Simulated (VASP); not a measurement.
# Band structure of KZnF₃ by r²SCAN and TB-mBJ

KZnF₃, cubic, space group Pm3̄m (No. 221); a = 4.123 Å. The same cell and path were run with r²SCAN and TB-mBJ in VASP. Each set has its zero at its own valence-band top.

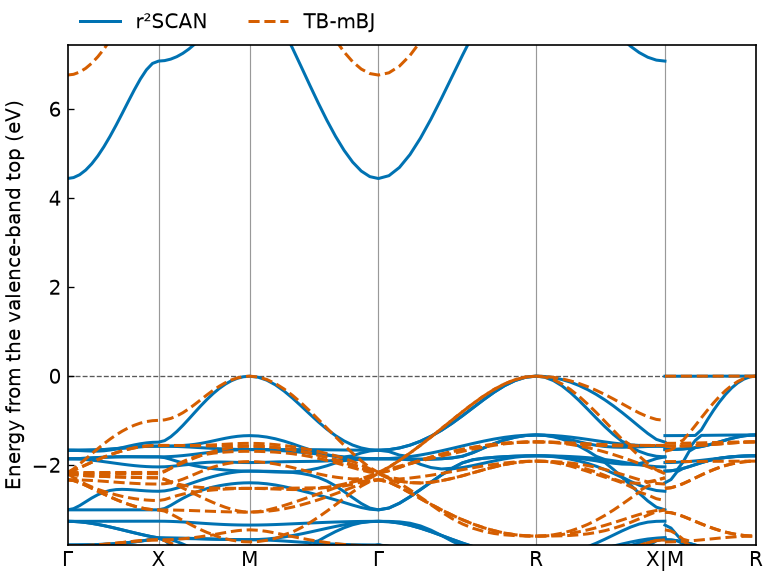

| functional | gap on the path (eV) | smallest vertical gap (eV) | valence top | conduction bottom |
| --- | --- | --- | --- | --- |
| r²SCAN | 4.44 | 6.10 | R | Γ |
| TB-mBJ | 6.76 | 8.78 | R | Γ |

TB-mBJ gives the widest gap on this path, 6.76 eV, and r²SCAN the narrowest, 4.44 eV: 2.32 eV apart. Both band edges stay at the same points.

Values given without a source come from calculations.

Wall times of the underlying runs (VASP, SCF and bands, KZnF3, 5 atoms, k-mesh 5×5×5, cutoff 520 eV), all on 2 MPI ranks of AMD EPYC 7R43 (Zen 3), shared host:

| level | wall time |
| --- | --- |
| TB-mBJ | 5.5 min |
| r2SCAN | 7.6 min |
